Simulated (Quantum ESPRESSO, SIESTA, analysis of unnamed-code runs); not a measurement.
# ZrO2 (P2_1/c):N_O, a ladder of methods on one cell (SIESTA), part 2 of 3

Question: at which Fermi levels does N_O in ZrO2 (P2_1/c) change its charge, and how much of the answer depends on the k-points? The model is a cell of 96 host atoms with 1 O taken out and 1 N put in.

SIESTA 5.4.2; SIESTA numerical-orbital DFT, PBEsol, DZP basis, PseudoDojo 0.4.1 potentials converted to PSML; charged supercells in a uniform background, point-charge correction with alignment at far sites.

So far. Step 2 (Band edges): The gap at this level is 3.29 eV.

### Step 3. Relaxing each charge state

Level of this step: SIESTA numerical-orbital DFT, PBEsol, DZP basis, PseudoDojo 0.4.1 potentials converted to PSML; relaxation of all atoms of a defect supercell (SIESTA).

Each state starts from the atoms near the defect displaced at random, so that no symmetry of the ideal site is imposed. An odd electron count needs spin polarisation, and the total moment is held fixed to keep the state apart from its neighbours in spin. Charge 0 is shown in full.

defect.fdf reads:

```
SystemName                      Zr32NO63
SystemLabel                     defect
NumberOfSpecies                 3
NumberOfAtoms                   96
%block ChemicalSpeciesLabel
  1   40 Zr
  2    8 O
  3    7 N
%endblock ChemicalSpeciesLabel
LatticeConstant                 1.0 Ang
%block LatticeVectors
    10.318322000    -0.000002000     0.001048000
    -0.000002000    10.502016000     0.000004000
    -1.748416000     0.000004000    10.455782000
%endblock LatticeVectors
AtomicCoordinatesFormat         Fractional
%block AtomicCoordinatesAndAtomicSpecies
     0.359246011     0.483056633     0.393750921  1
     0.361051068     0.271246601     0.145079109  1
     0.143049258     0.230528519     0.357491054  1
[... 4 atom lines left out ...]
     0.219483384     0.378156615     0.242732056  2
     0.276198149     0.120988724     0.258659377  2
     0.225297907     0.374973280     0.489435922  2
     0.467355833     0.328384050     0.332714437  2
[... 1 atom line left out ...]
     0.365746916     0.479769030     0.894879434  1
     0.359361979     0.273766005     0.648466934  1
[... 4 atom lines left out ...]
     0.277356574     0.133240518     0.510704700  2
     0.218915329     0.379471173     0.740743084  2
     0.276716246     0.118306942     0.754877250  2
[... 1 atom line left out ...]
     0.461073080     0.330743761     0.829458115  2
     0.465208479     0.425997354     0.585304758  3
[... 2 atom lines left out ...]
     0.138948738     0.728753494     0.354920891  1
[... 1 atom line left out ...]
     0.037384481     0.577407367     0.417273095  2
[... 3 atom lines left out ...]
     0.278293423     0.621726972     0.254792580  2
[... 1 atom line left out ...]
     0.462615289     0.827407194     0.332726798  2
[... 2 atom lines left out ...]
     0.356241085     0.770359947     0.643918658  1
[... 1 atom line left out ...]
     0.134970115     0.523070083     0.602185944  1
[... 2 atom lines left out ...]
     0.271702405     0.629612538     0.509744356  2
[... 1 atom line left out ...]
     0.276921427     0.618588487     0.754761737  2
[... 1 atom line left out ...]
     0.462615289     0.827407194     0.832726798  2
[... 1 atom line left out ...]
     0.861050683     0.478754474     0.395079460  1
[... 1 atom line left out ...]
     0.643651053     0.230132607     0.355675127  1
[... 1 atom line left out ...]
     0.535242372     0.074934181     0.413463337  2
[... 2 atom lines left out ...]
     0.723801480     0.379011561     0.241340718  2
[... 1 atom line left out ...]
     0.726789407     0.373521759     0.494598631  2
[... 2 atom lines left out ...]
     0.861050683     0.478754474     0.895079460  1
     0.859898664     0.275088771     0.647450371  1
     0.638814080     0.224197446     0.856262105  1
     0.638948493     0.021246764     0.604920827  1
[... 1 atom line left out ...]
     0.536532639     0.175171276     0.663256427  2
     0.776198255     0.129011565     0.508659422  2
     0.724168941     0.379380690     0.736710566  2
     0.776198149     0.120988724     0.758659377  2
     0.723801471     0.370988721     0.991340674  2
[... 4 atom lines left out ...]
     0.638948738     0.728753494     0.354920891  1
[... 1 atom line left out ...]
     0.541653858     0.578103204     0.420187686  2
[... 9 atom lines left out ...]
     0.638605022     0.724121740     0.853825344  1
     0.639922475     0.525431242     0.607123313  1
     0.541088558     0.579730038     0.919942478  2
     0.539614439     0.674936659     0.664127439  2
     0.776478747     0.624353993     0.509644343  2
[... 1 atom line left out ...]
     0.775613648     0.616332810     0.759375694  2
[... 2 atom lines left out ...]
     0.962615115     0.922593109     0.582726810  2
%endblock AtomicCoordinatesAndAtomicSpecies
%block kgrid.MonkhorstPack
    1   0   0  0.25
    0   1   0  0.25
    0   0   1  0.25
%endblock kgrid.MonkhorstPack
XC.Functional                   GGA
XC.Authors                      PBEsol
PAO.BasisSize                   DZP
PAO.EnergyShift                 0.005 Ry
Mesh.Cutoff                     300 Ry
Spin                            polarized
%block DM.InitSpin
     1   0.200
    10   0.200
    14   0.200
    24   0.200
    88   0.200
%endblock DM.InitSpin
Spin.Fix                        true
Spin.Total                      1.0
OccupationFunction              FD
ElectronicTemperature           0.01 eV
MaxSCFIterations                150
SCF.MustConverge                true
SCF.Mixer.Method                Pulay
SCF.Mixer.Weight                0.1
SCF.Mixer.History               10
SCF.DM.Tolerance                3.0e-4
SCF.H.Tolerance                 3.0e-3 eV
WriteForces                     true
Charge.Mulliken                 end
SaveRho                         true
SaveElectrostaticPotential      true
Charge.Hirshfeld                end
Charge.Voronoi                  end
MD.TypeOfRun                    Broyden
MD.Steps                        90
MD.MaxForceTol                  0.04 eV/Ang
MD.MaxDispl                     0.15 Ang
WriteCoorStep                   true
AtomCoorFormatOut               Fractional
```

The run is started by

```bash
$ OMP_NUM_THREADS=1 siesta defect.fdf > defect.out
```

The program printed:

```text
Version         : 5.4.2

                           ***********************
                           *  WELCOME TO SIESTA  *
                           ***********************

[...]
reinit: Reading from file defect.fdf

reinit: -----------------------------------------------------------------------
reinit: System Name: Zr32NO63
reinit: -----------------------------------------------------------------------
reinit: System Label: defect
reinit: -----------------------------------------------------------------------

[...]
initatom: Reading input for the pseudopotentials and atomic orbitals ----------
Species number:   1 Atomic number:   40 Label: Zr
Species number:   2 Atomic number:    8 Label: O
Species number:   3 Atomic number:    7 Label: N

[... pseudopotential checks and orbital generation ...]

prinput: Basis input

PAO.BasisType split

%block ChemicalSpeciesLabel
    1   40 Zr                      # Species index, atomic number, species label
    2    8 O                       # Species index, atomic number, species label
    3    7 N                       # Species index, atomic number, species label
%endblock ChemicalSpeciesLabel

%block PAO.Basis                 # Define Basis set
# WARNING: This information might be incomplete!
Zr                    5                    # Species label, number of l-shells
 n=4   0   1                         # n, l, Nzeta
   3.360
   1.000
 n=5   0   2                         # n, l, Nzeta
   8.496      6.198
   1.000      1.000
 n=4   1   1                         # n, l, Nzeta
   3.882
   1.000
 n=5   1   1                         # n, l, Nzeta
   8.496
   1.000
 n=4   2   2                         # n, l, Nzeta
   6.844      4.603
   1.000      1.000
O                     2                    # Species label, number of l-shells
 n=2   0   2                         # n, l, Nzeta
   3.812      2.360
   1.000      1.000
 n=2   1   2 P   1                   # n, l, Nzeta, Polarization, NzetaPol
   4.715      2.899
   1.000      1.000
N                     2                    # Species label, number of l-shells
 n=2   0   2                         # n, l, Nzeta
   4.265      2.697
   1.000      1.000
 n=2   1   2 P   1                   # n, l, Nzeta, Polarization, NzetaPol
[...]
%endblock PAO.Basis

prinput: ----------------------------------------------------------------------

coor:   Atomic-coordinates input format  =     Fractional

[...]
siesta: System type = bulk

initatomlists: Number of atoms, orbitals, and projectors:     96  1440  1403

[... echo of the settings ...]

siesta: k-grid: Number of k-points = 1
siesta: k-points from Monkhorst-Pack grid
siesta: k-cutoff (effective) =     5.159 Ang
siesta: k-point supercell and displacements
siesta: k-grid:     1     0     0      0.250
siesta: k-grid:     0     1     0      0.250
siesta: k-grid:     0     0     1      0.250

diag: Algorithm                                     = D&C
diag: Absolute tolerance                            =  0.100E-15
diag: Orthogonalization factor                      =  0.100E-05

superc: Internal auxiliary supercell:     3 x     3 x     3  =      27
superc: Number of atoms, orbitals, and projectors:   2592  38880  37881

                     ====================================
                        Begin Broyden opt. move =      0
                     ====================================

[...]
superc: Internal auxiliary supercell:     3 x     3 x     3  =      27
superc: Number of atoms, orbitals, and projectors:   2592  38880  37881

outcell: Unit cell vectors (Ang):
       10.318322   -0.000002    0.001048
       -0.000002   10.502016    0.000004
       -1.748416    0.000004   10.455782

outcell: Cell vector modules (Ang)   :   10.318322   10.502016   10.600959
outcell: Cell angles (23,13,12) (deg):     90.0000     99.4873     90.0000
outcell: Cell volume (Ang**3)        :   1133.0411
[...]
Initializing Density Matrix...

[...]
DM filled with atomic data (user-defined):

InitMesh: MESH = 108 x 120 x 120 = 1555200
InitMesh: Mesh cutoff (required, used) =   300.000   311.239 Ry

[...]
iscf     Eharris(eV)        E_KS(eV)     FreeEng(eV)     dDmax     Ef_up Ef_dn(eV) dHmax(eV)
   scf:    1   -72013.032162   -72558.746825   -72558.746825  0.877198 -9.070552 -9.318689 11.013225
[...]
scf:    2   -72736.553897   -72652.990731   -72652.990731  0.036196 -8.483196 -8.641211  7.640669
[...]
scf:    3   -72759.784782   -72751.322538   -72751.322538  0.100832 -7.039876 -7.053153  2.014638
[...]
scf:    4   -72753.509413   -72753.184336   -72753.184336  0.010931 -7.242011 -7.204876  0.798943
[...]
scf:    5   -72752.415878   -72753.009007   -72753.009007  0.017855 -7.384784 -7.239643  0.820628
[...]
scf:    6   -72754.048132   -72753.624752   -72753.624752  0.011700 -7.417188 -7.185661  0.351643
[...]
scf:    7   -72753.767735   -72753.720036   -72753.720036  0.005796 -7.158841 -7.157883  0.191084
[...]
scf:    8   -72753.609228   -72753.684893   -72753.684893  0.003676 -7.325769 -7.094405  0.190511
[...]
scf:    9   -72753.740689   -72753.716759   -72753.716759  0.001518 -7.298733 -7.067488  0.107668
[...]
scf:    1   -72754.452301   -72754.389292   -72754.389292  0.017236 -7.370899 -7.139052  0.025531
[...]
scf:    2   -72754.382054   -72754.387177   -72754.387177  0.001107 -7.374548 -7.142681  0.108305
[...]
scf:    3   -72754.389947   -72754.389505   -72754.389505  0.000851 -7.371499 -7.139650  0.007035
[...]
scf:    4   -72754.389534   -72754.389522   -72754.389522  0.000194 -7.371612 -7.139759  0.002820
     spin moment: {S} , |S| = {        0.0        0.0    1.00000 }     1.00000

SCF Convergence by DM+H criterion
[...]
SCF cycle converged after 4 iterations

[...]
siesta: E_KS(eV) =           -72754.3895

siesta: Atomic forces (eV/Ang):
     1    0.002923   -0.005359    0.007720
     2   -0.006475   -0.006562    0.005223
     3   -0.005677    0.002235    0.002008
     4   -0.003363   -0.000861   -0.000594
     5    0.006517   -0.007688   -0.006629
     6    0.004712    0.009673   -0.000287
     7    0.000660   -0.001405   -0.003047
     8   -0.005136   -0.004645    0.003840
     9   -0.008110   -0.004179    0.000446
    10    0.002680   -0.000335    0.010632
[...]
92    0.003588   -0.001203   -0.009021
    93    0.000385    0.001369    0.000482
    94    0.000758    0.004027   -0.002981
    95   -0.000728    0.004631   -0.005238
    96   -0.009101    0.010144   -0.001555
   Tot   -0.004170   -0.014093    0.012636
   Max    0.033738
   Res    0.007198    sqrt( Sum f_i^2 / 3N )
   Max    0.033738    constrained

Stress tensor Voigt[x,y,z,yz,xz,xy] (kbar):       -2.28       -2.34        0.60        0.48       -0.54       -2.14
[...]
outcoor: Relaxed atomic coordinates (fractional):
    0.36269419    0.47908829    0.39416488   1       1  Zr
    0.36104803    0.27106117    0.14484597   1       2  Zr
    0.13873559    0.22908549    0.35467922   1       3  Zr
    0.13880296    0.02128776    0.10495741   1       4  Zr
    0.03739454    0.07706998    0.41676763   2       5  O
    0.03739968    0.17303717    0.16672527   2       6  O
    0.27624461    0.12912157    0.00897997   2       7  O
    0.22429689    0.37900318    0.24109893   2       8  O
    0.27650988    0.12130882    0.25860145   2       9  O
    0.22104450    0.37084062    0.49091210   2      10  O
    0.46341072    0.32681886    0.33498894   2      11  O
    0.46197988    0.42385685    0.08423398   2      12  O
    0.36134956    0.47847693    0.89497808   1      13  Zr
    0.35690902    0.26936867    0.64534449   1      14  Zr
    0.13873126    0.22859214    0.85567999   1      15  Zr
    0.13862347    0.02070992    0.60481497   1      16  Zr
    0.03729857    0.07699654    0.91712248   2      17  O
    0.03791741    0.17322473    0.66701157   2      18  O
[...]
0.46479322    0.42376128    0.58709682   3      24  N
    0.36111476    0.97892563    0.39472801   1      25  Zr
    0.36101806    0.77128398    0.14490529   1      26  Zr
[...]
0.63872645    0.52142656    0.10506808   1      76  Zr
[...]
0.86048792    0.97912843    0.89494586   1      85  Zr
    0.86190023    0.77232538    0.64517577   1      86  Zr
    0.63905111    0.72864235    0.85512234   1      87  Zr
    0.64428486    0.52373997    0.60470141   1      88  Zr
[...]
0.72332834    0.87921425    0.74128917   2      92  O
    0.77788184    0.62275940    0.75932205   2      93  O
    0.72360595    0.87086624    0.99123915   2      94  O
    0.96295899    0.82786602    0.83314269   2      95  O
    0.96232085    0.92373864    0.58287454   2      96  O

[...]
siesta: Final energy (eV):
siesta:  Band Struct. =  -17053.935519
siesta:       Kinetic =   31684.905867
siesta:       Hartree =   13074.175237
[...]
siesta:         Exch. =  -14647.685746
siesta:         Corr. =   -1206.033387
[...]
siesta:   Exch.-corr. =  -15853.719133
siesta:  Ion-electron =  -59574.899220
siesta:       Ion-ion =  -42084.852273
[...]
siesta:         Total =  -72754.389522
siesta:      Fermi_up =      -7.371612
siesta:      Fermi_dn =      -7.139759

siesta: Stress tensor (static) (eV/Ang**3):
siesta:    -0.001423   -0.001336   -0.000340
siesta:    -0.001337   -0.001461    0.000298
siesta:    -0.000340    0.000297    0.000377

siesta: Cell volume =       1133.041059 Ang**3

siesta: Pressure (static):
siesta:                Solid            Molecule  Units
siesta:           0.00000910          0.00000936  Ry/Bohr**3
siesta:           0.00083551          0.00085963  eV/Ang**3
siesta:           1.33863523          1.37727393  kBar

[...]
mulliken: Qtot =      384.000

[...]
mulliken: Qtot =      383.000

Mulliken Atomic Populations:
Atom #   charge [q] valence [e]      Sz [e]  Species
     1     1.489062   10.510938   -0.010584  Zr
     2     1.521227   10.478773    0.002443  Zr
     3     1.519871   10.480129   -0.000386  Zr
     4     1.522522   10.477478   -0.000043  Zr
     5    -0.706094    6.706094    0.000282  O
     6    -0.706482    6.706482    0.000897  O
     7    -0.814898    6.814898    0.001173  O
     8    -0.815754    6.815754    0.001506  O
     9    -0.815630    6.815630   -0.000042  O
    10    -0.805531    6.805531    0.010785  O
    11    -0.696517    6.696517    0.038685  O
    12    -0.706108    6.706108    0.000793  O
    13     1.520138   10.479862   -0.001563  Zr
    14     1.456837   10.543163   -0.007705  Zr
    15     1.522023   10.477977   -0.000101  Zr
    16     1.520732   10.479268   -0.000057  Zr
    17    -0.706111    6.706111    0.000967  O
    18    -0.706648    6.706648    0.000143  O
[...]
24    -0.581566    5.581566    0.778135  N
    25     1.523839   10.476161   -0.000136  Zr
    26     1.522587   10.477413   -0.000173  Zr
[...]
76     1.519448   10.480552   -0.000241  Zr
[...]
85     1.522274   10.477726   -0.000045  Zr
    86     1.517404   10.482596   -0.000175  Zr
    87     1.523193   10.476807    0.001308  Zr
    88     1.450373   10.549627   -0.014632  Zr
[...]
92    -0.814567    6.814567    0.001480  O
    93    -0.817644    6.817644    0.000781  O
    94    -0.815593    6.815593    0.000378  O
    95    -0.706482    6.706482    0.000400  O
    96    -0.706938    6.706938    0.000060  O
 Total    -0.000000                1.000000

[...]
Job completed
```

The steps and moves of this run count from the displaced start.

Step by step:

```tsv
step	energy less that of the first step (eV)	largest force (eV/Å)
0	0.0000	1.4943
1	-0.4023	0.7443
2	-0.5356	0.4267
3	-0.5979	0.2371
4	-0.6239	0.2118
5	-0.6390	0.1826
6	-0.6465	0.1565
7	-0.6526	0.1252
8	-0.6565	0.1012
9	-0.6599	0.0737
10	-0.6624	0.0500
```

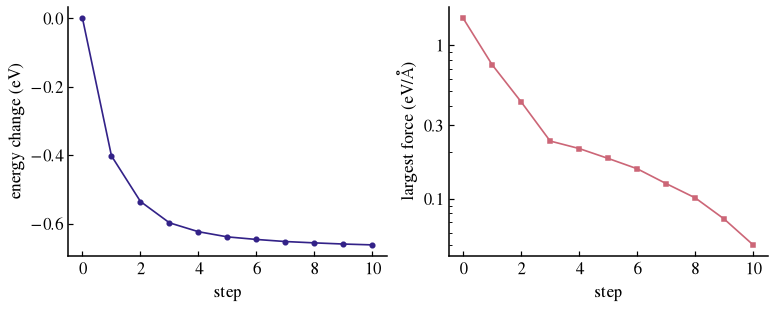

Energy and largest force along the relaxation.

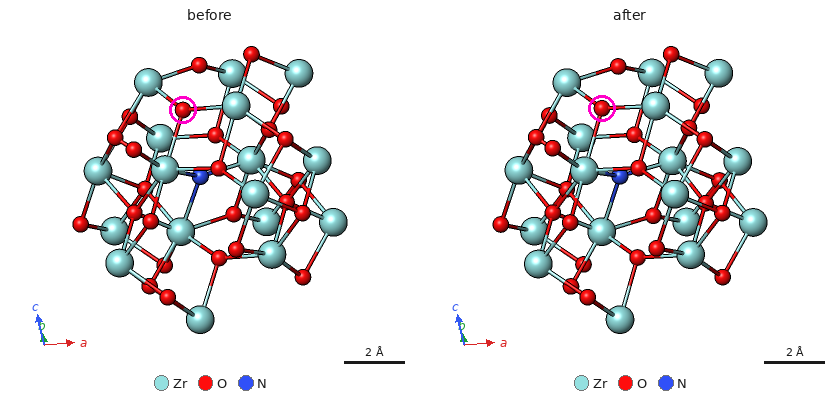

Before and after: the atoms that start within 5 Å of the centre. O23, which moves most, is ringed if it is among them.

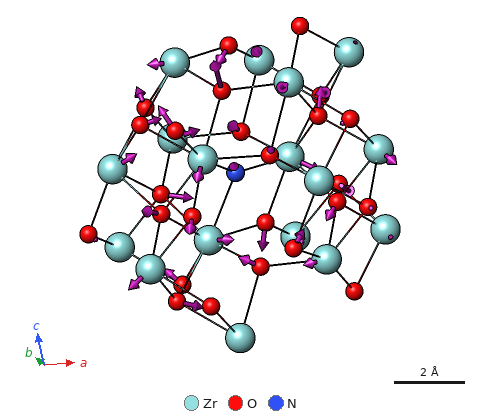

Displacements in the relaxation near the centre, exaggerated; the longest in the cell stands for 0.11 Å.

The atoms that moved most (Å):

```tsv
atom	dx	dy	dz	length
O23	-0.028	-0.077	0.078	0.113
O91	0.040	0.081	-0.032	0.096
O93	0.024	0.068	-0.001	0.071
Zr63	-0.006	0.066	-0.020	0.069
O43	0.063	-0.017	-0.010	0.066
O10	-0.046	-0.043	0.015	0.065
O19	-0.016	-0.055	-0.028	0.064
Zr14	-0.020	-0.046	-0.033	0.060
```

Neighbours of N24 at the end:

```tsv
atom	distance (Å)
Zr88	2.110
Zr14	2.116
Zr1	2.218
O10	2.613
O77	2.653
O66	2.782
O90	2.794
O11	2.858
O23	2.859
O43	2.914
```

Energies on the run's own zero. States near gap, by row:

```tsv
spin	k	band	energy (eV)	filled by count
up	0	380	-8.107	1
up	0	381	-8.03	1
up	0	382	-7.925	1
up	0	383	-7.868	1
up	0	384	-7.711	1
up	0	385	-4.357	0
up	0	386	-4.262	0
up	0	387	-4.055	0
up	0	388	-4.038	0
down	0	379	-8.108	1
down	0	380	-8.004	1
down	0	381	-7.934	1
down	0	382	-7.863	1
down	0	383	-7.442	1
down	0	384	-6.727	0
down	0	385	-4.353	0
down	0	386	-4.255	0
down	0	387	-4.051	0
```

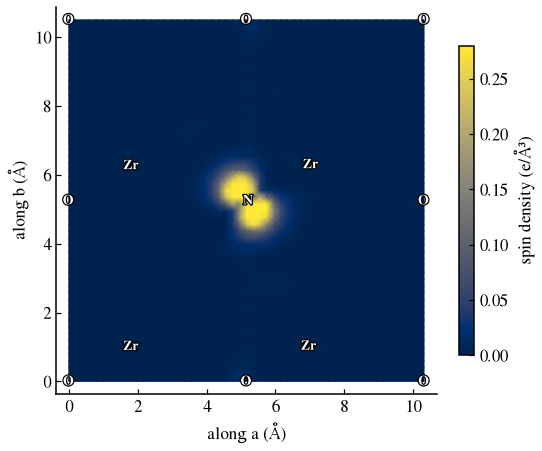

Spin density in the ab plane at fractional z = 0.583, through the centre, with atoms of Zr and N and O within 0.45 Å of it.

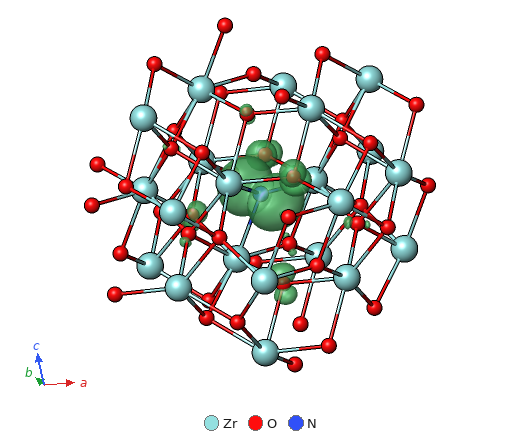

Surface of spin density = 0.022 e/Å³, which holds about 70 % of the integral of its size. Atoms within 5.5 Å of the centre are drawn.

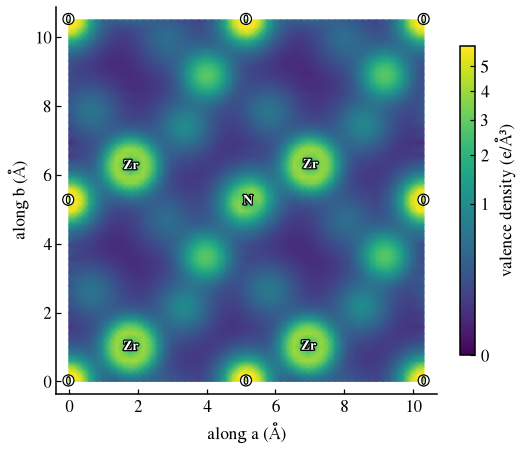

Valence density in the ab plane at fractional z = 0.583, through the centre, with atoms of Zr and N and O within 0.45 Å of it. It is the smooth field of the valence electrons, not physical close to the nuclei. The colour scale is stretched toward low values.

The states that were run, at one point at (¼, ¼, ¼), on 1 MPI rank of Arm Neoverse V2, shared host:

```tsv
charge	moment (μB)	outcome	structures computed	largest displacement of a host atom from its site (Å)	lowest empty less highest filled level (eV)
−1	0	converged	11	0.08	2.86
+1	0	converged	11	0.11	0.11
0	1	converged	11	0.07	0.72
+1	2	converged	10	0.15	0.91
```

Against the host's sites the lattice moves most at charge +1 (0.15 Å); the smallest move among the states is 0.07 Å.

(Continued in part 3 of 3.)

[Logs are printed without paths, hosts, clocks, repeated set-up lines and the standing remarks that a program may print on its own settings, such as how far it seeks lower states.]

[Hosts, paths, dates, database ids (printed as entryN), source tags and the programs' standing remarks are cut or masked in the printed files.]

[For some hosts the program warned that the k-mesh of the response run may be too coarse for force constants and the static dielectric constant; such warnings are not shown here.]

[Charge tables in the logs are Mulliken or Hirshfeld populations, whose sizes and signs can differ; where basis functions stand at a vacancy, SIESTA counts their charge against the missing atom's valence.]

[In relaxation paths of CP2K, step 0 can be the structure after the first move, since the trajectory file begins there, and the last row can be the final structure solved once more.]

[This study's Quantum ESPRESSO runs used version 7.5.]
